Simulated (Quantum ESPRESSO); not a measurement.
# NaCl (Fm-3m): a volume series of phonon spectra

Aim: how the vibrations of NaCl shift with volume, and the expansion that follows.

Measurements to reproduce:
- volume expansion coefficient 121.2 1e-6/K near room temperature (given in “Descriptors for thermal expansion in solids”, 2017, arXiv:1701.03966)
- volume expansion coefficient 119.1 1e-6/K and heat capacity C_P per formula unit 50.54 J/mol/K near room temperature (given in “High-Throughput Prediction of Finite-Temperature Properties using the Quasi-Harmonic Approximation”, 2016, arXiv:1603.06924)

Calculated with Quantum ESPRESSO 7.5; DFT PBEsol, scalar-relativistic, plane waves, PseudoDojo norm-conserving pseudopotentials.

The database entry behind the starting cell differs from later determinations by our own check (an axis about 0.4 % short against later determinations), so it need not match the best structure at ambient conditions.

## Step 1: The starting structure

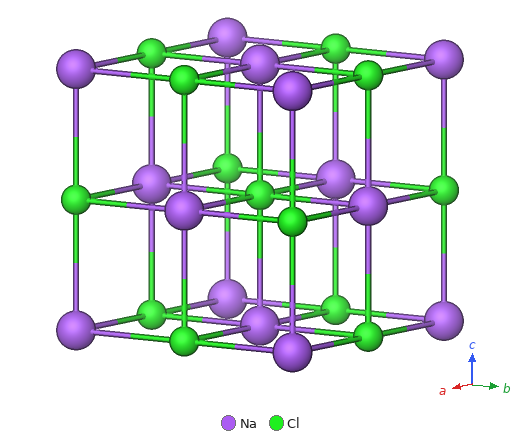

The starting structure, seen from a free direction (sodium purple, chlorine green). This picture shows the conventional cell, with its axes. Some periodic images of atoms are drawn too.

## Step 2: A first coarse run

A cheap single point shows whether the cell is a metal or an insulator and how far it is from rest; that sets the k-mesh and the occupations of what follows.

probe.in reads:

```
 &control
    calculation='scf',
    prefix='x',
    outdir='./tmp',
    pseudo_dir='./pseudo',
    tprnfor=.true.,
    tstress=.true.,
    verbosity='high',
 /
 &system
    ibrav=0,
    nat=2,
    ntyp=2,
    ecutwfc=88.0,
    occupations='smearing',
    smearing='gaussian',
    degauss=0.01,
 /
 &electrons
    conv_thr=1.0d-07,
    mixing_beta=0.7,
    electron_maxstep=100,
 /
ATOMIC_SPECIES
 Na     22.9898  Na.upf
 Cl     35.4500  Cl.upf
CELL_PARAMETERS angstrom
     0.000000000    2.810000000    2.810000000
     2.810000000    0.000000000    2.810000000
     2.810000000    2.810000000    0.000000000
ATOMIC_POSITIONS crystal
 Na     0.000000000   0.000000000   0.000000000
 Cl     0.500000000   0.500000000   0.500000000
K_POINTS automatic
 6 6 6 0 0 0
```

Run with:

```console
$ OMP_NUM_THREADS=1 mpirun -n 8 pw.x -nk 8 -in probe.in > probe.out
```

The log of the run:

```text
Program PWSCF v.7.5

     This program is part of the open-source Quantum ESPRESSO suite
     for quantum simulation of materials; please cite
         "P. Giannozzi et al., J. Phys.:Condens. Matter 21 395502 (2009);
         "P. Giannozzi et al., J. Phys.:Condens. Matter 29 465901 (2017);
         "P. Giannozzi et al., J. Chem. Phys. 152 154105 (2020);
     in publications or presentations arising from this work. More details at

     Message from routine setup:
     using ibrav=0 with symmetry is DISCOURAGED, use correct ibrav instead

     G-vector sticks info
     --------------------
     sticks:   dense  smooth     PW     G-vecs:    dense   smooth      PW
     Sum        1369    1369    397                33487    33487    5209

     Using Slab Decomposition

     bravais-lattice index     =            0
     lattice parameter (alat)  =       7.5097  a.u.
     unit-cell volume          =     299.4646 (a.u.)^3
     number of atoms/cell      =            2
     number of atomic types    =            2
     number of electrons       =        16.00
     number of Kohn-Sham states=           12
     kinetic-energy cutoff     =      88.0000  Ry
     charge density cutoff     =     352.0000  Ry
     scf convergence threshold =      1.0E-07
     mixing beta               =       0.7000
     number of iterations used =            8  plain     mixing
     Exchange-correlation= PBESOL
                           (   1   4  10   8   0   0   0)

     celldm(1)=   7.509658  celldm(2)=   0.000000  celldm(3)=   0.000000
     celldm(4)=   0.000000  celldm(5)=   0.000000  celldm(6)=   0.000000

     crystal axes: (cart. coord. in units of alat)
               a(1) = (   0.000000   0.707107   0.707107 )
               a(2) = (   0.707107   0.000000   0.707107 )
               a(3) = (   0.707107   0.707107   0.000000 )

     reciprocal axes: (cart. coord. in units 2 pi/alat)
               b(1) = ( -0.707107  0.707107  0.707107 )
               b(2) = (  0.707107 -0.707107  0.707107 )
               b(3) = (  0.707107  0.707107 -0.707107 )

     PseudoPot. # 1 for Na read from file:
     ./pseudo/Na.upf
     Pseudo is Norm-conserving, Zval =  9.0
     Using radial grid of 2016 points,  4 beta functions with:
                l(1) =   0
                l(2) =   0
                l(3) =   1
                l(4) =   1

     PseudoPot. # 2 for Cl read from file:
     ./pseudo/Cl.upf
     Pseudo is Norm-conserving + core correction, Zval =  7.0
     Using radial grid of 1028 points,  6 beta functions with:
                l(1) =   0
                l(2) =   0
                l(3) =   1
                l(4) =   1
                l(5) =   2
                l(6) =   2

     atomic species   valence    mass     pseudopotential
     Na                9.00    22.98980     Na( 1.00)
     Cl                7.00    35.45000     Cl( 1.00)

     48 Sym. Ops., with inversion, found

                                    s                        frac. trans.

      isym =  1     identity

 cryst.   s( 1) = (     1          0          0      )
                  (     0          1          0      )
                  (     0          0          1      )

 cart.    s( 1) = (  1.0000000 -0.0000000  0.0000000 )
                  ( -0.0000000  1.0000000  0.0000000 )
                  ( -0.0000000  0.0000000  1.0000000 )

      isym =  2     180 deg rotation - cart. axis [0,0,1]

 cryst.   s( 2) = (     0          1         -1      )
                  (     1          0         -1      )
                  (     0          0         -1      )

 cart.    s( 2) = ( -1.0000000  0.0000000  0.0000000 )
                  (  0.0000000 -1.0000000  0.0000000 )
                  (  0.0000000 -0.0000000  1.0000000 )

      isym =  3     180 deg rotation - cart. axis [0,1,0]

 cryst.   s( 3) = (     0         -1          1      )
                  (     0         -1          0      )
                  (     1         -1          0      )

 cart.    s( 3) = ( -1.0000000 -0.0000000 -0.0000000 )
                  (  0.0000000  1.0000000 -0.0000000 )
                  (  0.0000000  0.0000000 -1.0000000 )

      isym =  4     180 deg rotation - cart. axis [1,0,0]

 cryst.   s( 4) = (    -1          0          0      )
                  (    -1          0          1      )
                  (    -1          1          0      )

 cart.    s( 4) = (  1.0000000  0.0000000 -0.0000000 )
                  ( -0.0000000 -1.0000000 -0.0000000 )
                  ( -0.0000000 -0.0000000 -1.0000000 )

      isym =  5     180 deg rotation - cart. axis [1,1,0]

 cryst.   s( 5) = (    -1          0          1      )
[...]
cart.    s( 5) = ( -0.0000000  1.0000000 -0.0000000 )
[...]
isym =  6     180 deg rotation - cart. axis [1,-1,0]

 cryst.   s( 6) = (     0         -1          0      )
[...]
cart.    s( 6) = (  0.0000000 -1.0000000 -0.0000000 )
[...]
isym =  7      90 deg rotation - cart. axis [0,0,-1]

 cryst.   s( 7) = (     0          1          0      )
[...]
cart.    s( 7) = (  0.0000000  1.0000000  0.0000000 )
[...]
isym =  8      90 deg rotation - cart. axis [0,0,1]

 cryst.   s( 8) = (     1          0         -1      )
[...]
cart.    s( 8) = ( -0.0000000 -1.0000000  0.0000000 )
[...]
isym =  9     180 deg rotation - cart. axis [1,0,1]

 cryst.   s( 9) = (    -1          1          0      )
[...]
cart.    s( 9) = (  0.0000000  0.0000000  1.0000000 )
[...]
isym = 10     180 deg rotation - cart. axis [-1,0,1]

 cryst.   s(10) = (     0          0         -1      )
[...]
cart.    s(10) = ( -0.0000000  0.0000000 -1.0000000 )
[...]
isym = 11      90 deg rotation - cart. axis [0,1,0]

 cryst.   s(11) = (     0          0          1      )
[...]
cart.    s(11) = ( -0.0000000 -0.0000000  1.0000000 )
[...]
isym = 12      90 deg rotation - cart. axis [0,-1,0]

 cryst.   s(12) = (     1         -1          0      )
[...]
cart.    s(12) = (  0.0000000 -0.0000000 -1.0000000 )
[...]
isym = 13     180 deg rotation - cart. axis [0,1,1]

 cryst.   s(13) = (     1          0          0      )
[...]
cart.    s(13) = ( -1.0000000  0.0000000 -0.0000000 )
[...]
isym = 14     180 deg rotation - cart. axis [0,1,-1]

[...]
8.1664  11.6710  11.8807  11.8807

     occupation numbers
     1.0000   1.0000   1.0000   1.0000   1.0000   1.0000   1.0000   1.0000
     0.0000   0.0000   0.0000   0.0000

          k = 0.2357 0.0000-0.0000 (  4164 PWs)   bands (ev):

   -47.5133 -19.6102 -19.6050 -19.6050 -11.4711   0.4356   0.9135   0.9135
     7.1650  10.7576  12.6477  12.6477

     occupation numbers
     1.0000   1.0000   1.0000   1.0000   1.0000   1.0000   1.0000   1.0000
     0.0000   0.0000   0.0000   0.0000

          k = 0.3536 0.1179-0.1179 (  4169 PWs)   bands (ev):

   -47.5129 -19.6211 -19.6067 -19.6065 -11.3330  -0.2422   0.7273   0.7683
     8.2913  10.2911  11.5870  12.8488

     occupation numbers
     1.0000   1.0000   1.0000   1.0000   1.0000   1.0000   1.0000   1.0000
     0.0000   0.0000   0.0000   0.0000

          k =-0.2357-0.4714 0.4714 (  4180 PWs)   bands (ev):

   -47.5126 -19.6300 -19.6088 -19.6068 -11.2150  -0.7119   0.4962   0.7188
     8.7977  10.8501  11.3116  12.4640

     occupation numbers
     1.0000   1.0000   1.0000   1.0000   1.0000   1.0000   1.0000   1.0000
     0.0000   0.0000   0.0000   0.0000

          k =-0.1179-0.3536 0.3536 (  4190 PWs)   bands (ev):

   -47.5127 -19.6281 -19.6100 -19.6052 -11.2415  -0.5975   0.4451   0.8091
     8.8125  10.9648  11.1694  12.4170

     occupation numbers
     1.0000   1.0000   1.0000   1.0000   1.0000   1.0000   1.0000   1.0000
     0.0000   0.0000   0.0000   0.0000

          k = 0.0000-0.2357 0.2357 (  4181 PWs)   bands (ev):

[...]
occupation numbers
[...]
k = 0.4714 0.0000-0.0000 (  4160 PWs)   bands (ev):

[...]
occupation numbers
[...]
k =-0.1179-0.5893 0.5893 (  4158 PWs)   bands (ev):

[...]
occupation numbers
[...]
k =-0.0000-0.4714 0.4714 (  4157 PWs)   bands (ev):

[...]
occupation numbers
[...]
k =-0.7071 0.0000 0.0000 (  4184 PWs)   bands (ev):

   -47.5124 -19.6246 -19.6116 -19.6116 -11.1770  -0.6464   0.4648   0.4648
     8.5283   8.9412  12.2871  15.8004

     occupation numbers
     1.0000   1.0000   1.0000   1.0000   1.0000   1.0000   1.0000   1.0000
     0.0000   0.0000   0.0000   0.0000

          k =-0.2357-0.4714 0.7071 (  4182 PWs)   bands (ev):

   -47.5126 -19.6239 -19.6124 -19.6077 -11.2294  -0.4333   0.3082   0.6442
     9.3591  10.0796  10.7738  13.2402

     occupation numbers
     1.0000   1.0000   1.0000   1.0000   1.0000   1.0000   1.0000   1.0000
     0.0000   0.0000   0.0000   0.0000

          k =-0.1179-0.3536 0.5893 (  4174 PWs)   bands (ev):

   -47.5125 -19.6244 -19.6149 -19.6095 -11.1764  -0.4449   0.0587   0.5317
     9.8279  10.1606  10.9006  12.8061

     occupation numbers
     1.0000   1.0000   1.0000   1.0000   1.0000   1.0000   1.0000   1.0000
     0.0000   0.0000   0.0000   0.0000

          k =-0.7071 0.2357 0.0000 (  4176 PWs)   bands (ev):

   -47.5124 -19.6213 -19.6148 -19.6133 -11.1637  -0.4122   0.1348   0.3420
     9.3918   9.7823  11.4407  13.0319

     occupation numbers
     1.0000   1.0000   1.0000   1.0000   1.0000   1.0000   1.0000   1.0000
     0.0000   0.0000   0.0000   0.0000

     the Fermi energy is     4.7794 ev

!    total energy              =    -124.24675477 Ry
     estimated scf accuracy    <       0.00000004 Ry
     smearing contrib. (-TS)   =      -0.00000000 Ry
     internal energy E=F+TS    =    -124.24675477 Ry

     The total energy is F=E-TS. E is the sum of the following terms:
     one-electron contribution =     -73.86231132 Ry
     hartree contribution      =      41.14738703 Ry
     xc contribution           =     -22.48094505 Ry
     ewald contribution        =     -69.05088543 Ry

     convergence has been achieved in   6 iterations

     Forces acting on atoms (cartesian axes, Ry/au):

     atom    1 type  1   force =     0.00000000    0.00000000    0.00000000
     atom    2 type  2   force =     0.00000000    0.00000000    0.00000000
     The non-local contrib.  to forces
     atom    1 type  1   force =    -0.00000000    0.00000000   -0.00000000
     atom    2 type  2   force =     0.00000000    0.00000000    0.00000000
     The ionic contribution  to forces
     atom    1 type  1   force =    -0.00000000   -0.00000000   -0.00000000
     atom    2 type  2   force =    -0.00000000    0.00000000   -0.00000000
     The local contribution  to forces
     atom    1 type  1   force =     0.00000000    0.00000000   -0.00000000
     atom    2 type  2   force =     0.00000000    0.00000000    0.00000000
     The core correction contribution to forces
     atom    1 type  1   force =     0.00000000    0.00000000    0.00000000
     atom    2 type  2   force =     0.00000000   -0.00000000    0.00000000
     The Hubbard contrib.    to forces
     atom    1 type  1   force =     0.00000000    0.00000000    0.00000000
     atom    2 type  2   force =     0.00000000    0.00000000    0.00000000
     The SCF correction term to forces
     atom    1 type  1   force =     0.00000000   -0.00000000   -0.00000000
     atom    2 type  2   force =     0.00000000    0.00000000    0.00000000

     Total force =     0.000000     Total SCF correction =     0.000000

     Computing stress (Cartesian axis) and pressure

          total   stress  (Ry/bohr**3)                   (kbar)     P=       -2.06
  -0.00001398  -0.00000000   0.00000000           -2.06       -0.00        0.00
   0.00000000  -0.00001398  -0.00000000            0.00       -2.06       -0.00
  -0.00000000  -0.00000000  -0.00001398           -0.00       -0.00       -2.06

     kinetic stress (kbar)  21881.66      0.00      0.00
                                0.00  21881.66      0.00
                                0.00      0.00  21881.66

     local   stress (kbar)  -6480.28     -0.00      0.00
                               -0.00  -6480.28      0.00
                                0.00      0.00  -6480.28

     nonloc. stress (kbar)  -7597.76      0.00     -0.00
                                0.00  -7597.76      0.00
                               -0.00      0.00  -7597.76

     hartree stress (kbar)   6737.57      0.00      0.00
                                0.00   6737.57      0.00
                                0.00      0.00   6737.57

     exc-cor stress (kbar)  -1639.61     -0.00      0.00
                               -0.00  -1639.61      0.00
                                0.00      0.00  -1639.61

     corecor stress (kbar)  -1597.08     -0.00     -0.00
                               -0.00  -1597.08      0.00
                               -0.00      0.00  -1597.08

     ewald   stress (kbar) -11306.55      0.00      0.00
                                0.00 -11306.55      0.00
                                0.00      0.00 -11306.55

     hubbard stress (kbar)      0.00      0.00      0.00
                                0.00      0.00      0.00
                                0.00      0.00      0.00

     DFT-D   stress (kbar)      0.00      0.00      0.00
[...]
XDM     stress (kbar)      0.00      0.00      0.00
[...]
dft-nl  stress (kbar)      0.00      0.00      0.00
                                0.00      0.00      0.00
                                0.00      0.00      0.00

     TS-vdW  stress (kbar)      0.00      0.00      0.00
                                0.00      0.00      0.00
                                0.00      0.00      0.00

     MDB     stress (kbar)      0.00      0.00      0.00
                                0.00      0.00      0.00
                                0.00      0.00      0.00

     3D-RISM stress (kbar)      0.00      0.00      0.00
                                0.00      0.00      0.00
                                0.00      0.00      0.00

     Writing all to output data dir ./tmp/x.save/ :
     XML data file, charge density, pseudopotentials, collected wavefunctions

   JOB DONE.
```

Wall time 2.2 s (8 MPI ranks of Arm Neoverse V2, shared host); 17 s of CPU time.

Numbers from this step:

| Item | Value |
| --- | --- |
| volume per atom | 22.19 Å³ |
| pressure | -0.2060 GPa |
| gap on the k-mesh | 4.975 eV |

The start is under -0.21 GPa at this level and looks like an insulator or semiconductor on this mesh.

(Part 1 of 8 ends here.)

[Logs are printed without paths, hosts, clocks, repeated set-up lines and the standing remarks that a program may print on its own settings, such as how far it seeks lower states.]

[Hosts, paths, dates, database ids (printed as entryN), source tags and the programs' standing remarks are cut or masked in the printed files.]

[A step with changed settings may run another functional than the one named; its input shows which.]

[Of the runs on displaced cells, only some may be shown.]
